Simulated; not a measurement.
# How the atoms sit in Ti₃InC

Ti₃InC (space group Pm3̄m, No. 221), with a = 4.199 Å. The picture shows the structure after relaxing cell and atoms with PBEsol.

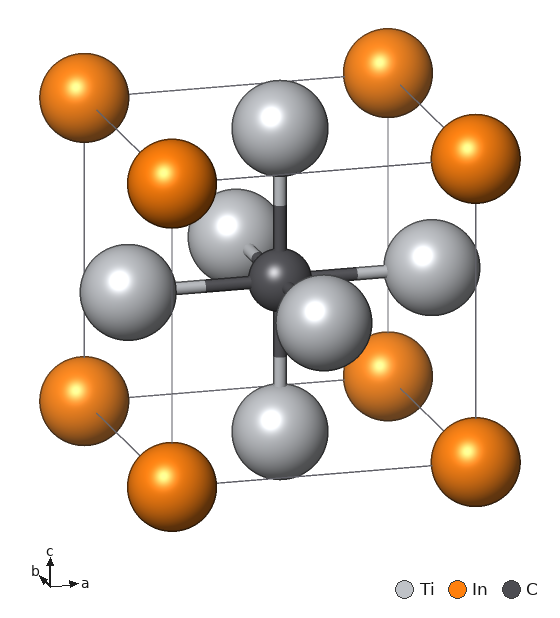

The picture shows more atoms than one cell owns: a corner is shared by eight cells, an edge by four and a face by two. That gives:

```
element        place  drawn  share of each  atoms
     Ti    on a face      6            1/2      3
     In  at a corner      8            1/8      1
      C       inside      1              1      1
```

So the cell holds 3 Ti, 1 In and 1 C, which is one formula unit of Ti₃InC.

Its volume is 74.02 Å³ and the atoms in it weigh 270.43 u, so the density is 270.43 × 1.6605 / 74.02 = 6.07 g/cm³.

The run says nothing on whether this crystal structure is the stable one.

The run (cell relaxation, PBEsol, Ti3InC, 5 atoms, k-mesh 8×8×8, cutoff 420 eV) took 8.1 s on 4 threads of Arm Neoverse V1, shared host.
